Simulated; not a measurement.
# Charge states of V_O(1) in HfO₂

An O vacancy (V_O(1)) in HfO₂ (P2₁/c), in a supercell of 48 atoms. The total energies were computed with r²SCAN. The number in brackets tells inequivalent sites apart, in the order of the run's input. Formation energies are given with chemical potentials of the pure elements. For O this is the O-rich limit, where the defect costs the most; under Hf-rich conditions every energy is 5.69 eV lower. Each straight piece belongs to one charge state, whose charge is the slope; dots mark the transition levels.

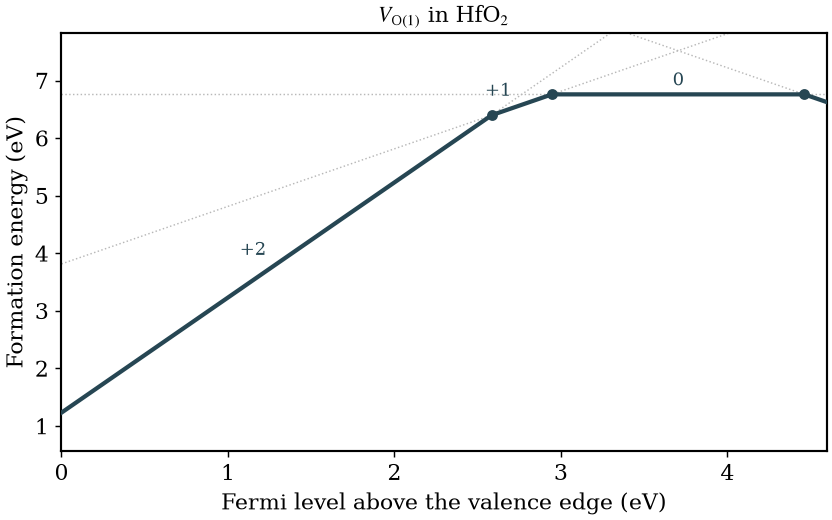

From the valence edge to the conduction edge the lowest charge state goes +2 → +1 → 0 → −1. The transition levels are ε(+2/+1) = 2.58 eV, ε(+1/0) = 2.95 eV and ε(0/−1) = 4.46 eV above the valence edge. ε(0/−1) lies so close to a band edge that a cell of 48 atoms can't tell it from a shallow level.

Charge states from +2 to −1 were run. Charged states carry corrections for the periodic images and the potential's zero, of up to 0.28 eV. The gap is 4.60 eV in r²SCAN, as a rule still less than the measured one.

Wall times in the study that this comes from, which may hold more runs than are used here, all on 4 threads of Arm Neoverse V2, shared host:

| run | level | formula | atoms | charge | k-mesh | cutoff | runs | wall time |
| --- | --- | --- | --- | --- | --- | --- | --- | --- |
| relaxation of atoms | r2SCAN, spin-polarised | Hf16O31 | 47 | -1 | 1×1×1 | 500 eV | 1 | 7.2 min |
| relaxation of atoms | r2SCAN | Hf16O31 | 47 | 0 | 1×1×1 | 500 eV | 1 | 2 min |
| relaxation of atoms | r2SCAN, spin-polarised | Hf16O31 | 47 | +1 | 1×1×1 | 500 eV | 1 | 4.1 min |
| relaxation of atoms | r2SCAN | Hf16O31 | 47 | +2 | 1×1×1 | 500 eV | 1 | 1.9 min |
| relaxation of atoms | r2SCAN | HfO2 | 48 | 0 | 1×1×1 | 500 eV | 1 | 36 s |
| SCF and bands | r2SCAN | HfO2 | 12 | 0 | 6×6×6 | 500 eV | 2 | 1.7 to 1.8 min each |
| SCF and fields at the nuclei, from a saved state | r2SCAN, spin-polarised | Hf16O31 | 47 | -1 | 2×2×2 | 500 eV | 1 | 3.8 min |
| SCF, from a saved state | r2SCAN | Hf16O31 | 47 | 0 | 2×2×2 | 500 eV | 4 | 94 s to 2 min each |
| SCF and fields at the nuclei, from a saved state | r2SCAN, spin-polarised | Hf16O31 | 47 | +1 | 2×2×2 | 500 eV | 1 | 3.8 min |
| SCF, from a saved state | r2SCAN | Hf16O31 | 47 | +2 | 2×2×2 | 500 eV | 1 | 98 s |
| SCF | r2SCAN | HfO2 | 48 | 0 | 2×2×2 | 500 eV | 1 | 75 s |
| place-levels (post-processing) | r2SCAN | Hf16O31 | 47 | 0 | – | – | 1 | 0.4 s |

Each time is that of one step. Some steps read the files of earlier runs, which need not all be listed here.
